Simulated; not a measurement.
## Single-point calculation of CH$_{4}$AlClO$_{2}$

CH$_{4}$AlClO$_{2}$, computed with RKS PBE0-D4/def2-TZVPP.

The geometry is a transition state. The reaction was set up to form O2–H5 and Al1–C4 and to break Al1–O2 and C4–H5 (atoms counted from 1 in the order of the input); sticks are drawn by distance alone. The geometry comes from this level: PBE0-D4/def2-TZVP.

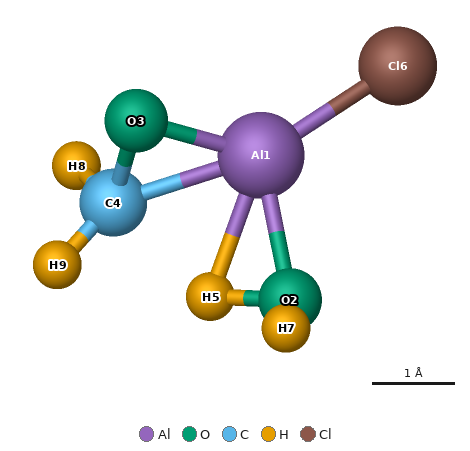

*The input geometry (ball-and-stick view, seen at a tilt; atoms are numbered from 1 in the order of the input). Sticks mark near contacts.*

Bond lengths as drawn: Al–C 1.97 Å, Al–Cl 2.07 Å, Al–H 1.85 Å, Al–O 1.70 to 1.86 Å, C–H 1.09 to 1.10 Å, C–O 1.49 Å and H–O 0.96 to 1.11 Å.

## Summary

- outcome: converged
- total energy: −24307.7118 eV
- mean-field energy: −24307.5529 eV
- dispersion energy: −0.1589 eV
- SCF solution under orbital rotations: stable
- HOMO: −6.59 eV
- LUMO: −0.61 eV
- hardware: 4 threads of Intel Xeon @ 2.50GHz, 180 GiB of memory available, shared host
- wall time: 6 s (CPU time 20 s)
- peak memory: 0.58 GiB

## Input file
```yaml
crystal:
  periodic: [false, false, false]
  atoms:
    - {symbol: Al, position_ang: [-0.304485, -0.703660, 0.626372]}
    - {symbol: O, position_ang: [-0.621220, 1.101306, 0.968199]}
    - {symbol: O, position_ang: [1.222950, -0.886498, -0.097959]}
    - {symbol: C, position_ang: [0.429509, -0.139109, -1.106883]}
    - {symbol: H, position_ang: [-0.347218, 0.995017, -0.106946]}
    - {symbol: Cl, position_ang: [-1.539886, -1.991042, 1.682421]}
    - {symbol: H, position_ang: [-0.013884, 1.652413, 1.474662]}
    - {symbol: H, position_ang: [0.186517, -0.761167, -1.972075]}
    - {symbol: H, position_ang: [0.987617, 0.732738, -1.467691]}
basis:
  gaussian: {orbitals: def2-TZVPP}
hamiltonian: {xc: pbe0, dispersion: d4}
output: {orbitals: {seedname: orbitals}}
```

Run as:
```bash
dft run in.yaml --threads 4 --pin off --events-out ev --progress --plain --max-ram 9574MiB
```

## What the program printed
```
Functional definition: PBE0
  name "PBE0"
  cite "Adamo & Barone, J. Chem. Phys. 110, 6158 (1999) doi:10.1063/1.478522"
  cite "Perdew, Burke & Ernzerhof, Phys. Rev. Lett. 77, 3865 (1996) doi:10.1103/PhysRevLett.77.3865"
  parent pbe
  parameter a = 0.25
  parameter kappa = 0.804
  parameter beta = 0.06672455060314922
  exchange = (1 - a)*pbe_x(kappa = kappa, mu = beta*pi^2/3) + a*exact_x
  correlation = pbe_c(beta = beta)
1343 factors; their error is unknown
mean field evaluation 1: about -24298.2369 eV, gradient 7.1e1 eV
mean field evaluation 2: about -24277.9649 eV, gradient 1.2e2 eV
mean field evaluation 4: about -24307.4142 eV, gradient 7.5e0 eV
mean field evaluation 8: about -24307.5055 eV, gradient 2.6e-1 eV
mean field evaluation 16: about -24307.5528 eV, gradient 1.5e-4 eV
mean field -24307.55284627 eV, -893.2860908494 hartree, gradient 5.3e-5 eV, S^2 0.000000; 0 other end points of the search recorded, 0 dependent functions left out
reference -24307.55287851 eV, -893.2860920340 hartree; 28, 28 occupied and 205, 205 virtual orbitals, 1343 factors
Total energy: -24307.71177144 eV, -893.2919312417 hartree
```

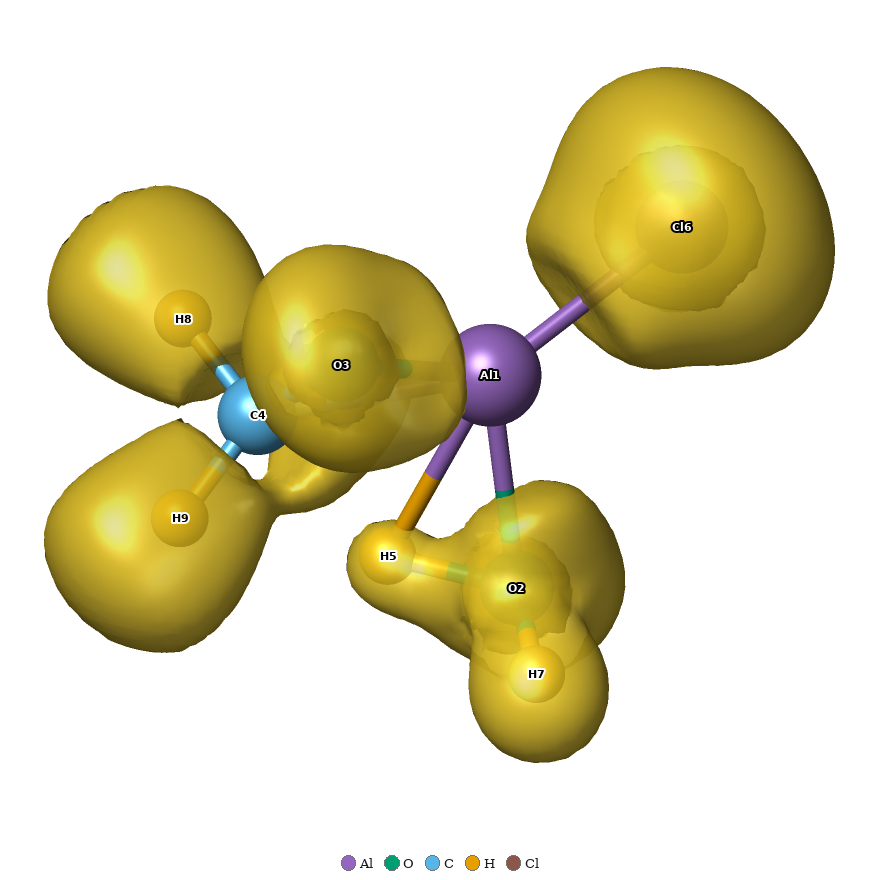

*Isosurface of the ELF at 0.75 (yellow), seen face on. Only the valence region is drawn (cores and ρ < 0.01 e/Å³ removed).*

Values along some short contacts: Al–O (1.70 Å): the ELF peaks at about 0.85 in the valence shell of O, 0.6 Å from its nucleus, and is about 0.40 at the midpoint.

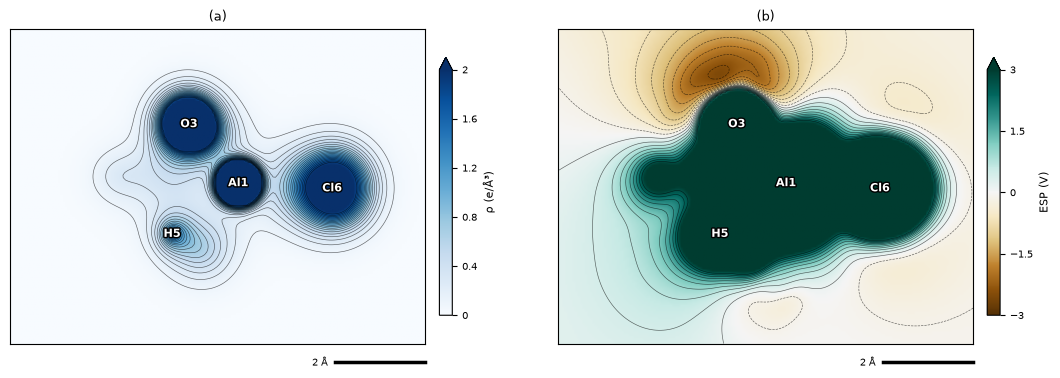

*(a) electron density; (b) molecular electrostatic potential on the plane of atoms O3, Al1 and H5.*

Atoms in the plane: Al, O, H and Cl. Al–Cl (2.07 Å): ρ at the midpoint is about 0.77 e/Å³.

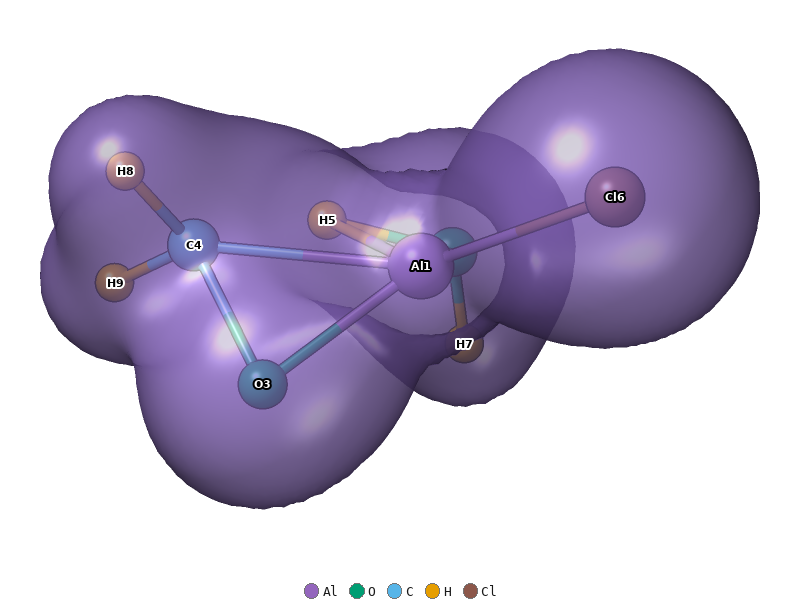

*Isosurface of the electron density at 0.2 e/Å³ (purple), seen from the side.*

At this value the surface is in one piece. On the grid the lowest density along these lines, outside the cores, is 1.5 e/Å³ (C–O, 1.49 Å), 0.81 e/Å³ (Al–O, 1.70 Å), 0.51 e/Å³ (C–Al, 1.97 Å) and 0.57 e/Å³ (Al–Cl, 2.07 Å).

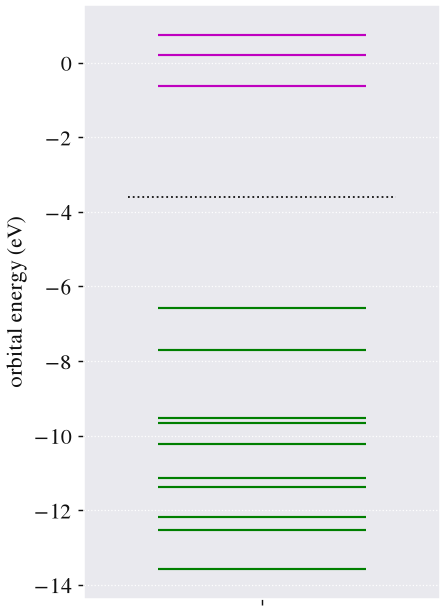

*Orbital energies near the frontier; the dotted line parts filled from empty levels, and levels within 0.02 eV of each other stand side by side.*

Highest filled −6.59 eV, lowest empty −0.61 eV, 5.98 eV apart.
